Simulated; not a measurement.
## Run report: Li5NbO5, single-point calculation

The run: single-point calculation of Li5NbO5 (11 atoms in the cell). Method and program: DFT r2SCAN, scalar-relativistic, plane waves, PAW, no spin polarisation.

The structure derives from a Materials Project entry. It belongs to a series of runs on one base structure; here: band edges sought over the zone. Figures and captions count atoms from 1; the log counts them from 0 in places.

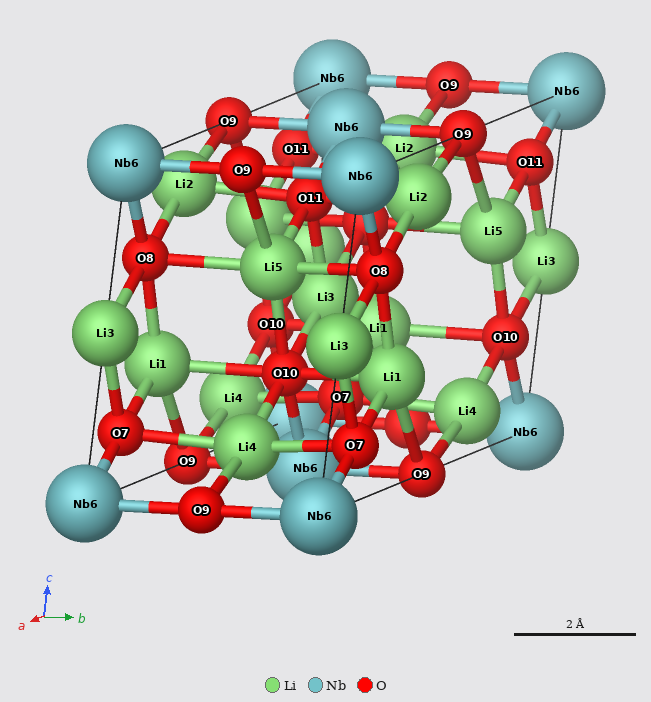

Fig. 1: The structure (ball-and-stick view of the cell 2 times as large as that of the calculation, set on its symmetry axes, seen slightly off an axis; atoms are numbered from 1 in the order of the input).

The input:
```yaml
crystal:
  lattice:
    - [4.9810796695, -2.0652119333, -0.0346566524]
    - [4.9810796695, 2.0652119333, -0.0346566524]
    - [-1.9618730277, 0.0, 5.4322158464]
  atoms:
    - { symbol: Li, position: [0.71372042, 0.71372042, 0.3395103108] }
    - { symbol: Li, position: [0.6913596076, 0.6913596076, 0.8625263991] }
    - { symbol: Li, position: [0.0, 0.0, 0.5] }
    - { symbol: Li, position: [0.3086403924, 0.3086403924, 0.1374736009] }
    - { symbol: Li, position: [0.28627958, 0.28627958, 0.6604896892] }
    - { symbol: Nb, position: [0.0, 0.0, 0.0] }
    - { symbol: O, position: [0.8576426297, 0.8576426297, 0.1729878596] }
    - { symbol: O, position: [0.8409497749, 0.8409497749, 0.6825177318] }
    - { symbol: O, position: [0.5, 0.5, 0.0] }
    - { symbol: O, position: [0.1590502251, 0.1590502251, 0.3174822682] }
    - { symbol: O, position: [0.1423573703, 0.1423573703, 0.8270121404] }
basis:
  ecutwfc: 500
kpoints:
  mp_grid: { grid: [6, 6, 4] }
  band_path: { path: [VBM, CBM], npoints: 2 }
hamiltonian:
  xc: r2scan
scf:
  occupations: { method: gaussian, width: 0.02 }
output:
  forces: true
  stress: true
  eigenvalues: true
checkpoint:
  read: start.run
  write: ck
  compress: false
  write_wavefunctions: false
  write_every: 100000
```

Launch command:
```bash
dft run input.yaml --threads 2 --pin off --max-ram 5120MiB --backend cpu --events-out ev --progress --plain --runs-dir out
```

Output:
```
Engine: dft, x86_64-unknown-linux-gnu
Pseudopotentials: kind: paw
Pseudopotential: Li, paw, valence charge 3, recommended cutoff 500 eV (meta_gga), Li.paw
Pseudopotential: Nb, paw, valence charge 13, recommended cutoff 500 eV (meta_gga), Nb.paw
Pseudopotential: O, paw, valence charge 6, recommended cutoff 500 eV (meta_gga), O.paw
Functional definition: r2SCAN
  parameter k0 = 0.174
  parameter k1 = 0.065
  parameter a1 = 4.9479
  exchange = r2scan_x(k0 = k0, k1 = k1, a1 = a1)
  correlation = r2scan_c
Crystal: 11 atoms, lattice volume = 111.481 Å³
Basis set: ecut = 500 eV, 2817 PW (Γ), exchange–correlation on 160×160×180 points (64 copies of the dense FFT grid, shifted against one another)
Bands: 40, of which v1, the nominal top of the filled ones, is band 29 counted from 1 (28 counted from 0)
Symmetry: 4 space group operations
Space group: C2/m (ITA 12), of the structure as read, at distance tolerance 4.8e-5 Å
k-points: 47 of 144
Non-local potential: Li, projectors of the file, l = 0: 3, l = 1: 2, l = 2: 1
Non-local potential: Nb, projectors of the file, l = 0: 3, l = 1: 2, l = 2: 2, l = 3: 1
Non-local potential: O, projectors of the file, l = 0: 2, l = 1: 2, l = 2: 1
PAW form: soft (Blöchl's): semilocal exchange-correlation on the pseudo side does not see the compensation charge
PAW frozen core: Nb, regenerated for the run's functional (the file was generated under x = pbe(κ = 0.804, μ = 0.2195149727645171), c = pbe(β = 0.06672455060314922))
PAW frozen core: O, regenerated for the run's functional (the file was generated under x = pbe(κ = 0.804, μ = 0.2195149727645171), c = pbe(β = 0.06672455060314922))
PAW one-centre angular grid: Li, 302 points (default); XC on 327 of its mesh's 2665 points in the sphere
PAW one-centre angular grid: Nb, 590 points (default); XC on 160 Gauss nodes
PAW one-centre angular grid: O, 302 points (default); XC on 160 Gauss nodes
Initial density: read from a saved state, or passed on in memory by an earlier SCF of this step, an earlier step, the calling program or the single point that the run made first
Stability of the state it starts from, as read at its close in the unpolarized treatment: not read negative (Ritz values of 1 − χ₀K, real part plus size of imaginary part, from 1.0 to 1.0, by its mixing steps under the symmetry group of the SCF that read it)
Initial wavefunctions: pseudopotential atomic-orbital guess
Functional: x = r2scan, c = r2scan; τ floored in thin density (d = 2e-4 eV/Å³)
iter 1 solved again at ethr=8.73e-8 eV; its pass at ethr=3.10e-3 eV (dr2=5.06e-5 eV) is discarded
SCF iter   1: F=—  HF=-8446.043371 eV  |F-HF|=—  |Δ(HF+E_count)|=         —  Δρ=3.98e-7  dr2=9.11e-11  dr2_τ=3.27e-11  ethr=8.73e-8  ⟨swp⟩=3.0  Hψ=12718  notcnv=0
eigensolver tolerance schedule: the retry pair's looser diagonalisation over-reported the residual by 555974.28 of it (diagonalisation noise at an unbounded share of the residual, at the tolerance the schedule requests for it); recorded, not acted on — ethr = c·dr2/N_el stays at c = 1.0e-1
preconditioner: auto → Resta (q_TF=auto, 2.447 Å⁻¹)  ε∞=3.6  [insulator: Δε(μ)=3.572 eV  Ē_g=13.738 eV  σ=0.020 eV  W_gap=1.00  n_scr=24 (ndim 8)  ℏωp=22.2 eV  f_vac=0.094  D(μ)=0.00/eV (n_scr^D=0)  ε∞_Penn≈3.6]
SCF iter   2: F=-8446.043371 eV  HF=-8446.043371 eV  |F-HF|=2.18e-11  |Δ(HF+E_count)|=   5.00e-8  Δρ=2.31e-7  dr2=4.01e-11  dr2_τ=3.19e-11  ethr=1.00e-12  ⟨swp⟩=6.1  Hψ=6722  notcnv=0
SCF 1 converged in 2 iterations: F = -8446.043371 eV  dr2 = 4.01e-11
  greatest PAW one-centre occupation: 1.001 electrons in one spin orbital (limit 2), on the Nb atom at site 5 (counted from 0), in its partial waves of l = 0
NSCF: frozen V_eff on 68 k-points
NSCF: frozen V_eff on 68 k-points
NSCF: frozen V_eff on 68 k-points
NSCF: frozen V_eff on 68 k-points
NSCF: frozen V_eff on 68 k-points
NSCF: frozen V_eff on 68 k-points
NSCF: frozen V_eff on 47 k-points
NSCF: frozen V_eff on 15 k-points
NSCF: frozen V_eff on 19 k-points
NSCF: frozen V_eff on 11 k-points
NSCF: frozen V_eff on 5 k-points
NSCF: frozen V_eff on 7 k-points
NSCF: frozen V_eff on 8 k-points
NSCF: frozen V_eff on 6 k-points
NSCF: frozen V_eff on 14 k-points
NSCF: frozen V_eff on 8 k-points
NSCF: frozen V_eff on 6 k-points
NSCF: frozen V_eff on 14 k-points
NSCF: frozen V_eff on 8 k-points
NSCF: frozen V_eff on 6 k-points
NSCF: frozen V_eff on 7 k-points
NSCF: frozen V_eff on 3 k-points
SCF converged after 2 iterations
Free energy (F): -8446.043371 eV
Harris-Foulkes:  -8446.043371 eV  (|F-HF|=2.18e-11)
Internal energy: -8446.043371 eV  (E = F + TS)
E sigma→0 (E₀):  -8446.043371 eV
Fermi energy:    6.181139 eV
--- Per-component energies (eV) ---
  E_band       = -718.328581
  E_kinetic    = 1389.405726
  E_local      = -3898.004645  (includes V_loc(G=0)·N_el)
  E_nonlocal   = 183.205877
  E_hartree    = 1385.276681
  E_xc         = -594.649404
  E_vxc        = -848.930666  (∫ρ·V_xc dr)
  E_paw        = -3996.800063  (= ΣΔE_a)
  E_vpaw       = -369.322905  (= ΣTr[D̂ρ^β])
  E_aug_tail   = 0.004630  (compensation charges beyond the density's cutoff)
  E_vtau       = 54.759882  (kinetic-family band-sum trace: ∫τ·v_τ [+ j·A + Jᵃ·Aᵃ] dr)
  E_ewald      = -2914.130037
  E_core_change = -0.352135  (= ΣΔE_core)
  E_smearing   = -0.000000  (= −TS)
  E_closure    = 0.000000  (closes the sum)
  Σ components = -8446.043371   (vs F -8446.043371, Δ=0.00e0)
--- Forces (eV/Å), atoms counted from 1 ---
  atom   1  Li     0.00008955     0.00000000     0.00008279
  atom   2  Li     0.00028402    -0.00000000    -0.00004041
  atom   3  Li    -0.00000000     0.00000000     0.00000000
  atom   4  Li    -0.00028402     0.00000000     0.00004041
  atom   5  Li    -0.00008955    -0.00000000    -0.00008279
  atom   6  Nb     0.00000000     0.00000000     0.00000000
  atom   7  O      0.00026040    -0.00000000     0.00064878
  atom   8  O     -0.00054665    -0.00000000    -0.00063616
  atom   9  O     -0.00000000    -0.00000000     0.00000000
  atom  10  O      0.00054665     0.00000000     0.00063616
  atom  11  O     -0.00026040     0.00000000    -0.00064878
  max |Σ_I F_I| component: 1.52e-29 eV/Å
--- Stress (GPa, compression-positive) ---
       -6.372747      -0.000000       0.047456
       -0.000000      -7.970902      -0.000000
        0.047487      -0.000000      -0.008375
  P = ⅓ Tr σ = -4.7840 GPa (-47.840 kbar)
--- Band table (eV; the first three rows and the last of 47) ---
  k-point 0: bands = ["-51.8153", "-40.1073", "-40.0476", "-40.0127", "-39.6267", "-39.6016", "-27.2307", "-27.2265", "-27.1549", "-13.3612", "-12.9076", "-12.5837", "-12.1100", "-11.8064", "0.4847", "1.0043", "1.3201", "1.3725", "1.4080", "2.2126", "2.2934", "2.5041", "2.7302", "3.2749", "3.3103", "3.8703", "4.0690", "4.1430", "4.2922", "8.0099", "8.2021", "9.0994", "9.3652", "10.7186", "13.2550", "13.6860", "14.7045", "14.8192", "14.9837", "16.2285"]
  k-point 1: bands = ["-51.8153", "-40.1072", "-40.0477", "-40.0126", "-39.6272", "-39.6013", "-27.2306", "-27.2260", "-27.1549", "-13.3532", "-12.8752", "-12.5844", "-12.1034", "-11.8726", "0.5529", "1.1811", "1.2618", "1.4662", "1.6813", "2.1887", "2.3389", "2.4635", "2.8435", "3.1140", "3.3156", "3.7239", "3.7850", "3.8438", "4.0726", "8.1105", "8.3252", "9.1589", "9.7492", "10.7488", "12.9357", "13.8362", "14.0982", "14.9598", "15.7324", "16.2380"]
  k-point 2: bands = ["-51.8153", "-40.1071", "-40.0479", "-40.0125", "-39.6276", "-39.6010", "-27.2305", "-27.2255", "-27.1549", "-13.3462", "-12.8546", "-12.5345", "-12.1707", "-11.9023", "0.5269", "1.2298", "1.5657", "1.8055", "1.8521", "2.1764", "2.3507", "2.5052", "2.7591", "2.9044", "3.2137", "3.3080", "3.4478", "3.7692", "4.0038", "8.1272", "8.5213", "9.1968", "10.2618", "10.7320", "12.4544", "13.7994", "14.1452", "15.1251", "15.9480", "16.4194"]
  k-point 46: bands = ["-51.8153", "-40.1072", "-40.0475", "-40.0128", "-39.6280", "-39.6008", "-27.2308", "-27.2258", "-27.1551", "-13.3019", "-12.7785", "-12.6810", "-12.2321", "-11.7961", "0.4523", "1.2946", "1.4845", "1.6834", "1.7700", "1.8044", "2.3639", "2.5159", "2.7166", "3.1040", "3.2084", "3.6723", "3.6900", "3.8230", "4.0882", "7.9672", "8.2053", "9.2485", "10.6130", "10.7761", "12.0351", "13.5666", "14.7879", "15.3727", "15.4769", "16.4522"]
```

Summary:

- outcome: converged
- space group (tolerance 0.01 Å): C2/m (12)
- electrons treated: 58
- free energy: −8446.0434 eV
- Fermi energy: 6.181 eV
- gap on the k-point mesh: 3.57 eV
- gap on the band path: 3.54 eV
- pressure: −4.78 GPa
- largest force (length of the vector): 0.001 eV/Å
- hardware: 2 threads of Intel Xeon @ 2.50GHz (Skylake/Cascade Lake), 189 GiB of memory available, shared host
- wall time: 94 s (CPU time 3 min)
- peak memory: 0.82 GiB
